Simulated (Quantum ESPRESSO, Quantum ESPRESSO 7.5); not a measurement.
# Work function and surface energy of Ir(100) against thickness

Wanted: a thickness series of Ir(100), driven from Python.

Main program and level: Quantum ESPRESSO 7.5; plane-wave DFT, PBE, GBRV ultrasoft pseudopotentials.

**What experiment says.**

For Ir (clean (100) face, which reconstructs), “Anisotropic work function of elemental crystals” (2019, arxiv:1902.07811) quotes earlier work: work function (clean (100) face, which reconstructs) 5.96 eV.

This is a report of a sequence of runs, with most program output left out.

**1. The structure**

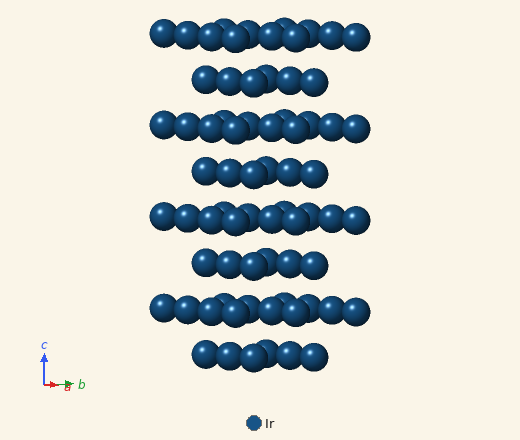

The cell as given, from the side, with the c axis up (iridium blue). 3×2×1 cells are drawn. Some periodic images of atoms are drawn too.

The cell holds 8 atoms: 8 Ir. Its edges and angles: a = 2.715 Å, b = 2.715 Å, c = 28.440 Å, α = 90.0°, β = 90.0°, γ = 90.0°. It derives from Ir. Vacuum lies along c.

Structure file:

```xyz
8
Lattice="2.7153 0.0000 0.0000 0.0000 2.7153 0.0000 0.0000 0.0000 28.4400" Properties=species:S:1:pos:R:3
Ir    1.3576    1.3576    7.5000
Ir    0.0000    0.0000    9.4200
Ir    1.3576    1.3576   11.3400
Ir    0.0000    0.0000   13.2600
Ir    1.3576    1.3576   15.1800
Ir    0.0000    0.0000   17.1000
Ir    1.3576    1.3576   19.0200
Ir    0.0000    0.0000   20.9400
```

**2. The script**

ASE writes the inputs, starts pw.x and reads the results. Under ESM bc1 the zero of energy of a symmetric slab is the vacuum, so the work function is minus the Fermi level.

Contents of run.py:

```python
import json
import numpy as np
from ase.build import fcc100
from ase.calculators.espresso import Espresso, EspressoProfile

profile = EspressoProfile(command='mpirun -n 4 pw.x -nk 4', pseudo_dir='../pseudo')
pseudopotentials = {'Ir': 'ir_pbe_v1.2.uspp.F.UPF'}
system = {'ecutwfc': 40, 'ecutrho': 200, 'occupations': 'smearing', 'smearing': 'mv', 'degauss': 0.02}


def calculator(name, kpts, **extra):
    data = dict(control=dict(tprnfor=True, verbosity='high', disk_io='none'),
                system=system | extra,
                electrons=dict(conv_thr=1e-07, mixing_beta=0.4, mixing_mode='local-TF',
                               electron_maxstep=100))
    return Espresso(profile=profile, directory=name, pseudopotentials=pseudopotentials, kpts=kpts, input_data=data)


def centre(atoms):
    z = atoms.positions[:, 2]
    atoms.positions[:, 2] -= (z.max() + z.min()) / 2  # ESM wants the slab about z = 0
    return atoms


rows = []
for n in [3, 4, 5, 6, 7, 8]:
    slab = centre(fcc100('Ir', size=(1, 1, n), a=3.84, vacuum=7.5, periodic=True))
    slab.set_initial_magnetic_moments([0.0] * n)
    slab.calc = calculator(f'n{n}', (12, 12, 1), assume_isolated='esm', esm_bc='bc1')
    energy = slab.get_potential_energy()
    work = -slab.calc.get_fermi_level()
    force = slab.get_forces()[-1, 2]
    rows.append([n, energy, work, force])
    print(f'{n} layers: E = {energy:.5f} eV, work function {work:.3f} eV, force on the top atom {force:+.3f} eV/A')

n, energy = np.array(rows)[:, :2].T
slope, offset = np.polyfit(n[1:], energy[1:], 1)
area = np.linalg.norm(np.cross(*slab.cell[:2]))
gamma = offset / (2 * area) * 16.0218
print(f'bulk energy from the slope {slope:.5f} eV an atom; unrelaxed surface energy {gamma:.3f} J/m^2')
json.dump(dict(rows=rows, slope=slope, gamma=gamma), open('result.json', 'w'))
```

The run is started by

```sh
$ OMP_NUM_THREADS=1 python run.py
```

Elapsed: 9.9 min, on 4 MPI ranks of Arm Neoverse V2, shared host; peak memory 0.92 GiB; 40 min of CPU time.

This step gave:

| Property | Result |
| --- | --- |
| surface energy | 2.994 J/m² |
| work function of the thickest slab | 5.538 eV |

The work function by layers:

```tsv
layers	work function (eV)
3.00	5.43
4.00	5.53
5.00	5.55
6.00	5.56
7.00	5.54
8.00	5.54
```

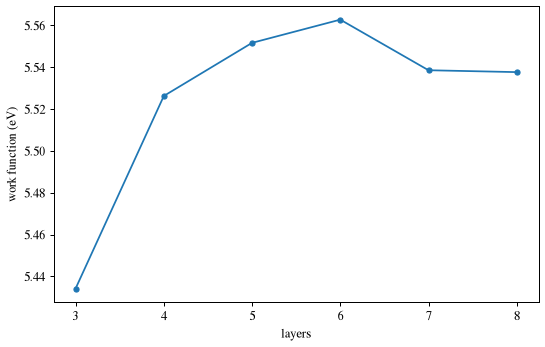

Work function against layers.

Table of force on the top atom along the normal by layers:

```tsv
layers	force on the top atom along the normal (eV/Å)
3.00	-0.770
4.00	-0.559
5.00	-0.745
6.00	-0.708
7.00	-0.653
8.00	-0.694
```

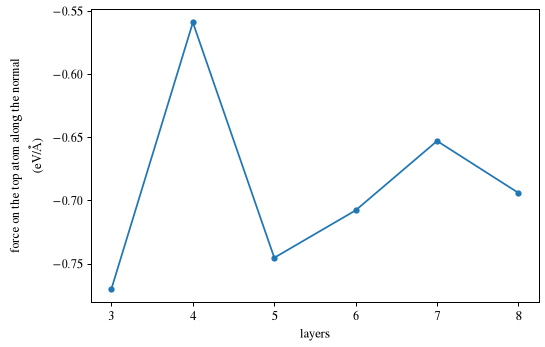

Force on the top atom along the normal, plotted against layers.

Energy less the bulk line's slope against layers:

```tsv
layers	energy less the bulk line's slope (meV)
3.00	2729
4.00	2772
5.00	2745
6.00	2738
7.00	2758
8.00	2766
```

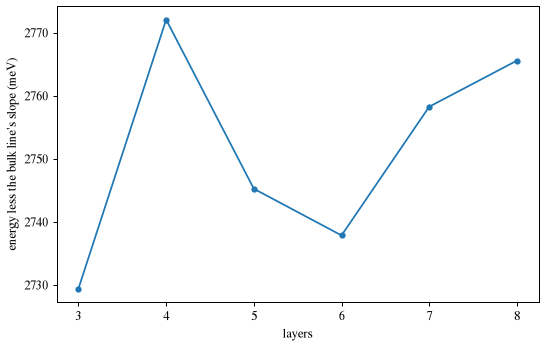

Energy less the bulk line's slope, plotted against layers.

**3. The script: RPBE, GBRV ultrasoft**

Level of this step: plane-wave DFT, RPBE, GBRV ultrasoft pseudopotentials made under PBE (Quantum ESPRESSO 7.5). input_dft overrides the functional of the files.

run.py, as its differences from the input of step 2:

```diff
@@ -7,3 +7,3 @@
 pseudopotentials = {'Ir': 'ir_pbe_v1.2.uspp.F.UPF'}
-system = {'ecutwfc': 40, 'ecutrho': 200, 'occupations': 'smearing', 'smearing': 'mv', 'degauss': 0.02}
+system = {'ecutwfc': 40, 'ecutrho': 200, 'input_dft': 'rpbe', 'occupations': 'smearing', 'smearing': 'mv', 'degauss': 0.02}
```

The run is started by

```sh
$ OMP_NUM_THREADS=1 python run.py
```

The job ended after 12 min (4 MPI ranks; peak memory 0.92 GiB; 49 min of CPU time).

This step gave:

* surface energy: 2.716 J/m²
* work function of the thickest slab: 5.382 eV

Table of work function by layers:

```tsv
layers	work function (eV)
3.00	5.28
4.00	5.37
5.00	5.40
6.00	5.41
7.00	5.38
8.00	5.38
```

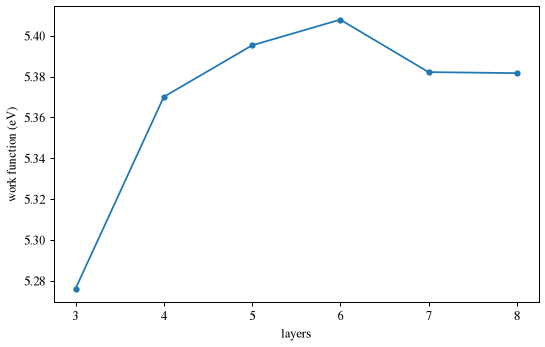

Work function against layers.

Force on the top atom along the normal against layers:

```tsv
layers	force on the top atom along the normal (eV/Å)
3.00	-0.583
4.00	-0.360
5.00	-0.558
6.00	-0.513
7.00	-0.467
8.00	-0.502
```

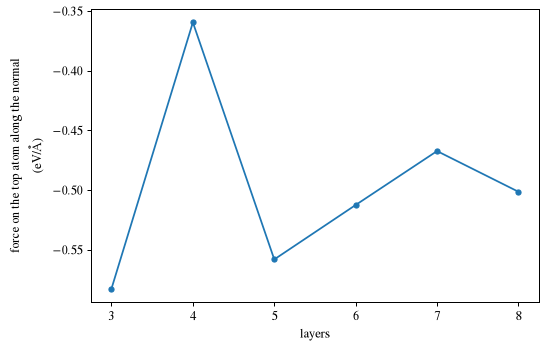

Force on the top atom along the normal against layers.

Energy less the bulk line's slope against layers:

```tsv
layers	energy less the bulk line's slope (meV)
3.00	2472
4.00	2516
5.00	2489
6.00	2481
7.00	2502
8.00	2509
```

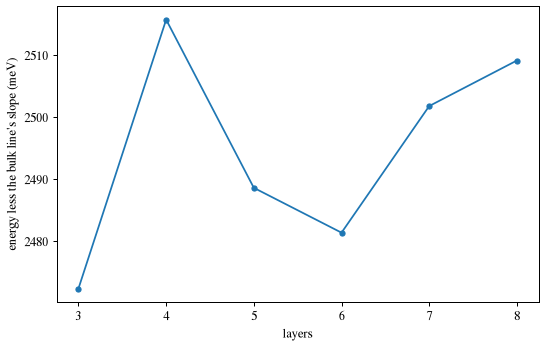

Energy less the bulk line's slope against layers.

**4. The arithmetic**

γ = (E_N − N e_bulk)/(2A). The excess of the thickest slab is 2.766 eV and A = 7.373 Å²: 2.766/(2 × 7.373) × 16.02 = 3.00 J/m² (1 eV/Å² = 16.02 J/m²); the fit's intercept gives 2.99.

**5. Summary of results**

| Item | Value |
| --- | --- |
| work function of the thickest slab, PBE, GBRV ultrasoft | 5.54 eV |
| unrelaxed surface energy, PBE, GBRV ultrasoft | 2.99 J/m² |
| work function of the thickest slab, RPBE, GBRV ultrasoft (made under PBE) | 5.38 eV |
| unrelaxed surface energy, RPBE, GBRV ultrasoft (made under PBE) | 2.72 J/m² |

What this shows: The thickest slab gives a work function of 5.54 eV and the series an unrelaxed surface energy of 2.99 J/m² (PBE, GBRV ultrasoft). The work function swings by 0.13 eV over 3 to 8 layers and by 0.00 eV over the last step; confined states crossing the Fermi level and the finite mesh both contribute. From 4 layers on it stays within 0.1 eV. The force on the top atom of the thickest slab points inwards (0.69 eV/Å). The slabs are cut from the bulk at the tabulated lattice constant and not relaxed; the surface energy comes from a straight line through the energies of all but the thinnest slab. Spin-orbit coupling is left out; depending on the atoms that carry the levels of interest, it can split and shift them by tenths of an eV to an eV or more.

Calculation against experiment:

```
                                                 quantity  measured        PBE, GBRV  RPBE, GBRV (made under PBE)
work function (clean (100) face, which reconstructs) (eV)      5.96  5.54 (-0.42 eV)              5.38 (-0.58 eV)
```

Measured values from arxiv:1902.07811 (2019).

**Verdict.** The grades are ours: good and fair within 3 and 7 % for the work function. Other measurements of the same face can differ from the value quoted by 0.1 to 0.2 eV.

[Logs are printed without paths, hosts, clocks, repeated set-up lines and the standing remarks that a program may print on its own settings, such as how far it seeks lower states.]

[Hosts, paths, dates, database ids (printed as entryN), source tags and the programs' standing remarks are cut or masked in the printed files.]

[Maps of the electrostatic potential energy from the unnamed code leave out the sawtooth potential of an applied field or a dipole correction, so their vacuum need not be flat; planar profiles and work functions include it.]
